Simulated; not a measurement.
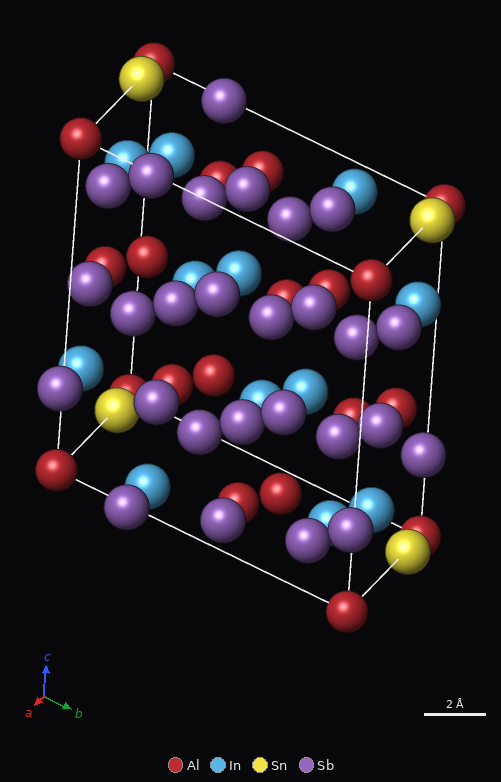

Figure 1. The input geometry (spheres-only view of the cell of the calculation, seen slightly off an axis). An atom can appear more than once, as a periodic image.

Geometry relaxation of Al8In8SnSb15 (charge −1) (part 1 of 3)

System: Al8In8SnSb15 (defect cell, 32 atoms in the cell, total charge −1).
Method: DFT PBE, scalar-relativistic, plane waves, PAW, no spin polarisation.

The structure derives from a Materials Project entry. It belongs to a series of runs on one base structure; here: Sn on a Sb site (g), charge -1, atoms relaxed at the host's cell.

**The input**
```yaml
crystal:
  lattice:
    - [0.0, -9.0766373444, 6.430710872]
    - [-9.0766373444, 0.0, -6.430710872]
    - [9.0766373444, 0.0, -6.430710872]
  atoms:
    - { symbol: Al, position: [0.5006445176, 0.4996563876, 1.0004263689] }
    - { symbol: Al, position: [0.9993554824, 0.7497818513, 0.24901187] }
    - { symbol: Al, position: [0.4998756282, 0.7488559507, 0.7488559507] }
    - { symbol: Al, position: [0.5032527165, 0.252123332, 0.252123332] }
    - { symbol: Al, position: [1.0001243718, 0.4989803225, 0.4989803225] }
    - { symbol: Al, position: [0.9967472835, 0.9988706155, 0.9988706155] }
    - { symbol: Al, position: [0.5006445176, 1.0004263689, 0.4996563876] }
    - { symbol: Al, position: [0.9993554824, 0.24901187, 0.7497818513] }
    - { symbol: In, position: [0.25, -0.0077199094, 0.7536973641] }
    - { symbol: In, position: [0.7476978271, 0.2495587318, -0.000395102] }
    - { symbol: In, position: [0.25, 0.2465309575, 0.4982262646] }
    - { symbol: In, position: [0.25, 0.7536973641, -0.0077199094] }
    - { symbol: In, position: [0.7476978271, -0.000395102, 0.2495587318] }
    - { symbol: In, position: [0.7523021729, 0.5019070709, 0.7518609047] }
    - { symbol: In, position: [0.25, 0.4982262646, 0.2465309575] }
    - { symbol: In, position: [0.7523021729, 0.7518609047, 0.5019070709] }
    - { symbol: Sn, position: [0.25, 0.0188536403, 0.0188536403] }
    - { symbol: Sb, position: [0.7516930108, 0.2595653844, 0.2595653844] }
    - { symbol: Sb, position: [0.25, 0.2561537403, 0.7605691399] }
    - { symbol: Sb, position: [0.25, 0.7605691399, 0.2561537403] }
    - { symbol: Sb, position: [0.75, 0.0089512427, 0.5089512427] }
    - { symbol: Sb, position: [0.75, 0.5089512427, 0.0089512427] }
    - { symbol: Sb, position: [0.25, 0.508354421, 0.508354421] }
    - { symbol: Sb, position: [0.7483069892, 0.7578723736, 0.7578723736] }
    - { symbol: Sb, position: [0.4996692223, 0.9898697711, 0.7398089309] }
    - { symbol: Sb, position: [0.9968913957, 0.2412423182, 0.9903175151] }
    - { symbol: Sb, position: [0.5031086043, 0.2434261193, 0.4943509224] }
    - { symbol: Sb, position: [0.4996692223, 0.7398089309, 0.9898697711] }
    - { symbol: Sb, position: [0.9968913957, 0.9903175151, 0.2412423182] }
    - { symbol: Sb, position: [1.0003307777, 0.4901397086, 0.7402005488] }
    - { symbol: Sb, position: [0.5031086043, 0.4943509224, 0.2434261193] }
    - { symbol: Sb, position: [1.0003307777, 0.7402005488, 0.4901397086] }
  host:
    lattice:
      - [4.5383186722, 0.0, 0.0]
      - [0.0, 4.5383186722, 0.0]
      - [0.0, 0.0, 6.430710872]
    atoms:
      - { symbol: Al, position: [0.0, 0.0, 0.0] }
      - { symbol: In, position: [0.5, 0.5, 0.5] }
      - { symbol: Sb, position: [0.0, 0.5, 0.2323865338] }
      - { symbol: Sb, position: [0.5, 0.0, 0.7676134662] }
total_charge: -1
basis:
  ecutwfc: 420
  xc_grid: 2
kpoints:
  mp_grid: { grid: [2, 2, 2], shift: [0.5, 0.5, 0.5] }
hamiltonian:
  xc: pbe
scf:
  occupations: { method: gaussian, width: 0.02 }
output:
  forces: true
  stress: false
  eigenvalues: true
  charged_corrections:
    defect_position: [0.25, 0.00880673, 0.00880673]
    epsilon: [[18.0148, 0.0, 0.0], [0.0, 18.0148, 0.0], [0.0, 0.0, 16.9512]]
  write_density: true
  write_potential: true
  elf: true
  volumetric_format: npy
relax:
  adjacent_minimum: "off"
  f_tol: 0.025
  max_steps: 45
```

Machine: 4 threads of Arm Neoverse V1, 24 GiB of memory available, shared host.

Command:
```bash
dft run input.yaml --threads 4 --pin off --max-ram 10240MiB --backend cpu --events-out ev --progress --plain --runs-dir out
```

**Output**
```
Engine: dft, aarch64-unknown-linux-gnu
Pseudopotentials: kind: paw
Pseudopotential: Al, paw, valence charge 3, recommended cutoff 420 eV (normal), Al.paw
Pseudopotential: In, paw, valence charge 13, recommended cutoff 420 eV (normal), In.paw
Pseudopotential: Sn, paw, valence charge 14, recommended cutoff 420 eV (normal), Sn.paw
Pseudopotential: Sb, paw, valence charge 15, recommended cutoff 420 eV (normal), Sb.paw
Functional definition: PBE
  parameter kappa = 0.804
  parameter beta = 0.06672455060314922
  exchange = pbe_x(kappa = kappa, mu = beta*pi^2/3)
  correlation = pbe_c(beta = beta)
Crystal: 32 atoms, lattice volume = 1059.593 Å³
Basis set: ecut = 420 eV, 20833 PW (Γ), exchange–correlation on 150×150×150 points (8 copies of the dense FFT grid, shifted against one another)
Bands: 221, of which v1, the nominal top of the filled ones, is band 184 counted from 1 (183 counted from 0)
Symmetry: 4 space group operations
Space group: Fmm2 (ITA 42), of the structure as read, at distance tolerance 1.0e-4 Å
k-points: 3 of 8 (time reversal used)
Non-local potential: Al, projectors of the file, l = 0: 2, l = 1: 2, l = 2: 1
Non-local potential: In, projectors of the file, l = 0: 2, l = 1: 2, l = 2: 2, l = 3: 2
Non-local potential: Sn, projectors of the file, l = 0: 2, l = 1: 2, l = 2: 2, l = 3: 2
Non-local potential: Sb, projectors of the file, l = 0: 2, l = 1: 2, l = 2: 2, l = 3: 2
PAW form: soft (Blöchl's): semilocal exchange-correlation on the pseudo side does not see the compensation charge
PAW one-centre angular grid: Al, 110 points (default); XC on 64 Gauss nodes
PAW one-centre angular grid: In, 590 points (default); XC on 64 Gauss nodes
PAW one-centre angular grid: Sn, 590 points (default); XC on 64 Gauss nodes
PAW one-centre angular grid: Sb, 590 points (default); XC on 64 Gauss nodes
Initial density: superposition of atomic densities (neutral atoms scaled as one to the charged cell's electrons: chi_scale 0, normalization atom), corrected by the library's trained network
Initial wavefunctions: pseudopotential atomic-orbital guess
Functional: x = pbe(κ = 0.804, μ = 0.2195149727645171), c = pbe(β = 0.06672455060314922)
SCF iter   1: F=—  HF=-152371.874858 eV  |F-HF|=—  |Δ(HF+E_count)|=         —  Δρ=6.29e-3  dr2=7.20e-1  ethr=1.77e-3  ⟨swp⟩=6.7  Hψ=2642  notcnv=0  defer=22
preconditioner: auto → Resta (q_TF=auto, 2.287 Å⁻¹)  ε∞=3.3  [insulator: Δε(μ)=1.154 eV  Ē_g=10.912 eV  σ=0.020 eV  W_gap=1.00  n_scr=200 (ndim 8)  ℏωp=16.5 eV  f_vac=0.065  D(μ)=0.00/eV (n_scr^D=0)  ε∞_Penn≈3.3]
SCF iter   2: F=—  HF=-152371.597395 eV  |F-HF|=—  |Δ(HF+E_count)|=   2.77e-1  Δρ=2.44e-3  dr2=1.13e-1  ethr=1.96e-4  ⟨swp⟩=4.0  Hψ=1105  notcnv=0  defer=93
SCF iter   3: F=—  HF=-152371.555574 eV  |F-HF|=—  |Δ(HF+E_count)|=   4.18e-2  Δρ=4.92e-4  dr2=6.23e-3  ethr=3.07e-5  ⟨swp⟩=3.0  Hψ=1155  notcnv=0  defer=93
SCF iter   4: F=—  HF=-152371.555569 eV  |F-HF|=—  |Δ(HF+E_count)|=   5.20e-6  Δρ=2.27e-4  dr2=1.75e-3  ethr=1.69e-6  ⟨swp⟩=2.0  Hψ=897  notcnv=0  defer=93
SCF iter   5: F=—  HF=-152371.555710 eV  |F-HF|=—  |Δ(HF+E_count)|=   1.42e-4  Δρ=7.39e-5  dr2=1.23e-4  ethr=4.76e-7  ⟨swp⟩=2.0  Hψ=897  notcnv=0  defer=93
SCF iter   6: F=—  HF=-152371.555881 eV  |F-HF|=—  |Δ(HF+E_count)|=   1.70e-4  Δρ=4.26e-5  dr2=4.37e-5  ethr=3.35e-8  ⟨swp⟩=2.0  Hψ=1203  notcnv=0  defer=93
SCF iter   7: F=-152371.555898 eV  HF=-152371.555895 eV  |F-HF|=2.87e-6  |Δ(HF+E_count)|=   1.49e-5  Δρ=1.12e-5  dr2=1.80e-6  ethr=4.25e-9  ⟨swp⟩=19.3  Hψ=6777  notcnv=0
SCF 1 converged in 7 iterations: F = -152371.555898 eV  dr2 = 1.80e-6
  greatest PAW one-centre occupation: 0.995 electrons in one spin orbital (limit 2), on the Sb atom at site 26 (counted from 0), in its partial waves of l = 2
relax step   1: F+E_penalty+E_count = -152371.55589826 eV  Δ(F+E_penalty+E_count) = +0.000e0 eV  max|allowed force component| = 5.452e-1 eV/Å  Δτ_max = 0.0000 Å  (7 SCF iters, dr2 threshold 1.56e-5 eV, accepted)
Initial density: handed on by an earlier stage of this run
Initial wavefunctions: those handed on with the density
iter 1 solved again at ethr=2.13e-5 eV; its pass at ethr=3.10e-3 eV (dr2=7.85e-2 eV) is discarded
SCF iter   1: F=—  HF=-152371.506292 eV  |F-HF|=—  |Δ(HF+E_count)|=         —  Δρ=3.20e-3  dr2=7.88e-2  ethr=2.13e-5  ⟨swp⟩=2.3  Hψ=2359  notcnv=0  defer=94
preconditioner: auto → Resta (q_TF=auto, 2.287 Å⁻¹)  ε∞=3.2  [insulator: Δε(μ)=1.369 eV  Ē_g=11.034 eV  σ=0.020 eV  W_gap=1.00  n_scr=200 (ndim 8)  ℏωp=16.5 eV  f_vac=0.052  D(μ)=0.00/eV (n_scr^D=0)  ε∞_Penn≈3.2]
SCF iter   2: F=—  HF=-152371.493226 eV  |F-HF|=—  |Δ(HF+E_count)|=   1.31e-2  Δρ=1.71e-3  dr2=2.08e-2  ethr=2.13e-5  ⟨swp⟩=2.3  Hψ=809  notcnv=0  defer=94
SCF iter   3: F=—  HF=-152371.491437 eV  |F-HF|=—  |Δ(HF+E_count)|=   1.79e-3  Δρ=3.00e-4  dr2=1.65e-3  ethr=5.64e-6  ⟨swp⟩=2.0  Hψ=766  notcnv=0  defer=94
SCF iter   4: F=—  HF=-152371.491822 eV  |F-HF|=—  |Δ(HF+E_count)|=   3.85e-4  Δρ=7.50e-5  dr2=8.78e-5  ethr=4.48e-7  ⟨swp⟩=2.0  Hψ=963  notcnv=0  defer=94
SCF iter   5: F=-152371.491874 eV  HF=-152371.491866 eV  |F-HF|=8.06e-6  |Δ(HF+E_count)|=   4.46e-5  Δρ=2.81e-5  dr2=1.24e-5  ethr=5.05e-9  ⟨swp⟩=19.0  Hψ=6748  notcnv=0
SCF 2 converged in 5 iterations: F = -152371.491874 eV  dr2 = 1.24e-5
  greatest PAW one-centre occupation: 0.995 electrons in one spin orbital (limit 2), on the Sb atom at site 22 (counted from 0), in its partial waves of l = 2
relax step   2: F+E_penalty+E_count = -152371.49187435 eV  Δ(F+E_penalty+E_count) = +6.402e-2 eV  max|allowed force component| = 8.781e-1 eV/Å  Δτ_max = 0.1411 Å  (5 SCF iters, dr2 threshold 1.86e-5 eV, rejected (line search))
SCF iter   1: F=—  HF=-152371.634143 eV  |F-HF|=—  |Δ(HF+E_count)|=         —  Δρ=1.91e-3  dr2=2.73e-2  ethr=7.29e-5  ⟨swp⟩=5.3  Hψ=1611  notcnv=0  defer=93
preconditioner: auto → Resta (q_TF=auto, 2.287 Å⁻¹)  ε∞=3.2  [insulator: Δε(μ)=1.296 eV  Ē_g=11.039 eV  σ=0.020 eV  W_gap=1.00  n_scr=200 (ndim 8)  ℏωp=16.5 eV  f_vac=0.052  D(μ)=0.00/eV (n_scr^D=0)  ε∞_Penn≈3.2]
SCF iter   2: F=—  HF=-152371.629371 eV  |F-HF|=—  |Δ(HF+E_count)|=   4.77e-3  Δρ=1.00e-3  dr2=7.28e-3  ethr=7.42e-6  ⟨swp⟩=2.0  Hψ=919  notcnv=0  defer=93
SCF iter   3: F=—  HF=-152371.628662 eV  |F-HF|=—  |Δ(HF+E_count)|=   7.09e-4  Δρ=1.75e-4  dr2=4.93e-4  ethr=1.98e-6  ⟨swp⟩=2.0  Hψ=718  notcnv=0  defer=93
SCF iter   4: F=—  HF=-152371.628657 eV  |F-HF|=—  |Δ(HF+E_count)|=   4.65e-6  Δρ=4.41e-5  dr2=2.97e-5  ethr=1.34e-7  ⟨swp⟩=2.0  Hψ=960  notcnv=0  defer=93
SCF iter   5: F=—  HF=-152371.629049 eV  |F-HF|=—  |Δ(HF+E_count)|=   3.92e-4  Δρ=1.61e-5  dr2=4.12e-6  ethr=8.06e-9  ⟨swp⟩=2.0  Hψ=792  notcnv=0  defer=93
SCF iter   6: F=—  HF=-152371.629053 eV  |F-HF|=—  |Δ(HF+E_count)|=   3.55e-6  Δρ=4.00e-6  dr2=3.35e-7  ethr=1.12e-9  ⟨swp⟩=2.0  Hψ=897  notcnv=0  defer=93
SCF iter   7: F=-152371.629053 eV  HF=-152371.629053 eV  |F-HF|=3.12e-8  |Δ(HF+E_count)|=   3.27e-7  Δρ=1.52e-6  dr2=8.57e-8  ethr=2.72e-11  ⟨swp⟩=17.0  Hψ=5071  notcnv=0
SCF 3 converged in 7 iterations: F = -152371.629053 eV  dr2 = 8.57e-8
  greatest PAW one-centre occupation: 0.995 electrons in one spin orbital (limit 2), on the Sb atom at site 30 (counted from 0), in its partial waves of l = 2
relax step   3: F+E_penalty+E_count = -152371.62905322 eV  Δ(F+E_penalty+E_count) = -7.315e-2 eV  max|allowed force component| = 3.445e-2 eV/Å  Δτ_max = 0.0681 Å  (7 SCF iters, accepted)
SCF iter   1: F=—  HF=-152371.629931 eV  |F-HF|=—  |Δ(HF+E_count)|=         —  Δρ=3.11e-4  dr2=6.23e-4  ethr=2.24e-6  ⟨swp⟩=3.0  Hψ=1422  notcnv=0  defer=93
preconditioner: auto → Resta (q_TF=auto, 2.287 Å⁻¹)  ε∞=3.2  [insulator: Δε(μ)=1.286 eV  Ē_g=11.031 eV  σ=0.020 eV  W_gap=1.00  n_scr=200 (ndim 8)  ℏωp=16.5 eV  f_vac=0.052  D(μ)=0.00/eV (n_scr^D=0)  ε∞_Penn≈3.2]
SCF iter   2: F=—  HF=-152371.629832 eV  |F-HF|=—  |Δ(HF+E_count)|=   9.96e-5  Δρ=1.55e-4  dr2=1.44e-4  ethr=1.69e-7  ⟨swp⟩=2.0  Hψ=895  notcnv=0  defer=93
SCF iter   3: F=—  HF=-152371.629824 eV  |F-HF|=—  |Δ(HF+E_count)|=   7.83e-6  Δρ=3.37e-5  dr2=1.36e-5  ethr=3.91e-8  ⟨swp⟩=2.0  Hψ=679  notcnv=0  defer=93
SCF iter   4: F=—  HF=-152371.630205 eV  |F-HF|=—  |Δ(HF+E_count)|=   3.81e-4  Δρ=5.88e-6  dr2=7.76e-7  ethr=3.70e-9  ⟨swp⟩=2.3  Hψ=928  notcnv=0  defer=93
SCF iter   5: F=-152371.630205 eV  HF=-152371.630205 eV  |F-HF|=4.74e-8  |Δ(HF+E_count)|=   8.24e-8  Δρ=2.44e-6  dr2=6.70e-8  ethr=2.72e-11  ⟨swp⟩=16.3  Hψ=4837  notcnv=0
SCF 4 converged in 5 iterations: F = -152371.630205 eV  dr2 = 6.70e-8
relax step   4: F+E_penalty+E_count = -152371.63020509 eV  Δ(F+E_penalty+E_count) = -1.152e-3 eV  max|allowed force component| = 1.740e-2 eV/Å  Δτ_max = 0.0145 Å  (5 SCF iters, accepted)
```

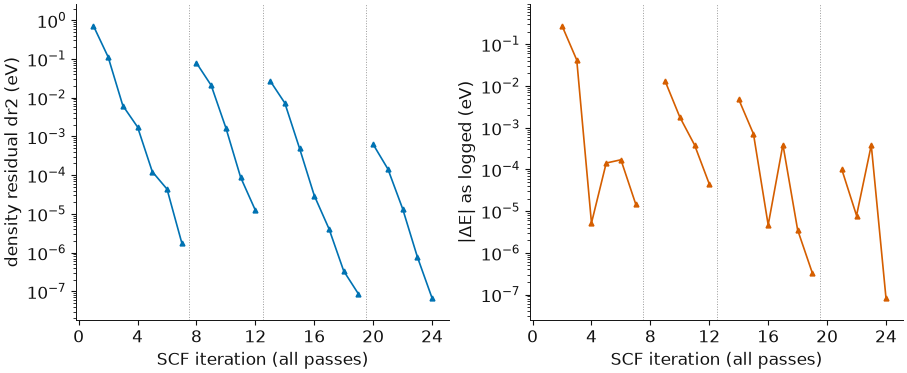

Figure 2. Convergence of the self-consistent field: density residual dr2 and size of the energy change against the SCF iteration. The dotted lines part the SCF passes of the relaxation: geometry steps, rejected trials and re-solves on a re-selected basis. The passes take 7, 5, 7 and 5 iterations.

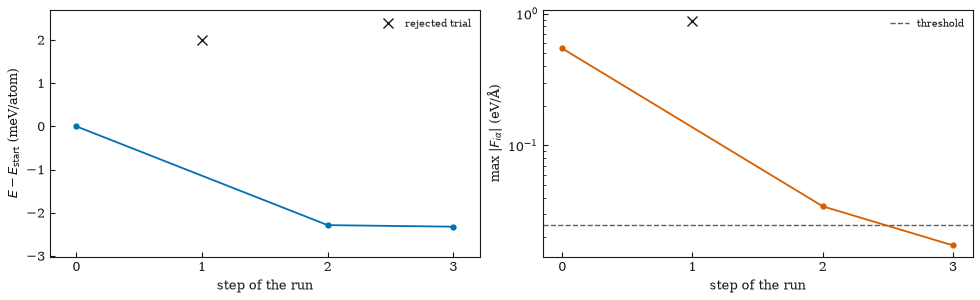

Figure 3. Progress of the relaxation, step by step (the first geometry is step 0 here and step 1 in the log).

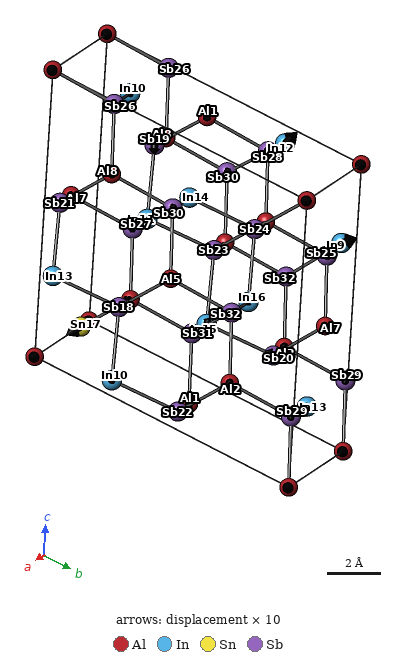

Figure 4. The starting structure with the displacements as black arrows, magnified 10 times (ball-and-stick view of the cell of the calculation, seen slightly off an axis). Over 3 geometry steps the energy falls by 2.3 meV per atom. Largest force component: 0.55 eV/Å at the start, 0.017 eV/Å at the end. The line search rejected the trial step at point 1 (counted from 0) and went back. The atom that moves furthest is Sn17 (0.071 Å). Largest moves by element: Sn 0.071 Å, In 0.070 Å, Sb 0.040 Å, Al 0.039 Å. The cell stays as it was. Distances before and after: In12–Sn17 2.865 → 2.787 Å, In11–Sb19 2.885 → 2.842 Å, In12–Sb20 2.911 → 2.872 Å, In11–Sb23 2.877 → 2.851 Å. Among the angles that change: In9–Sn17–In12 98.2° → 102.9°, Sn17–In9–Sb19 102.4° → 106.4°, Al4–Sn17–Al6 118.4° → 115.9°. (Atoms are counted from 1 in the order of the input.)

Cost: the PBE relaxation behind this (32 atoms in its input) took 2.8 min of wall time on 4 threads of Arm Neoverse V1. The machine was shared with other jobs. The program was a development build.
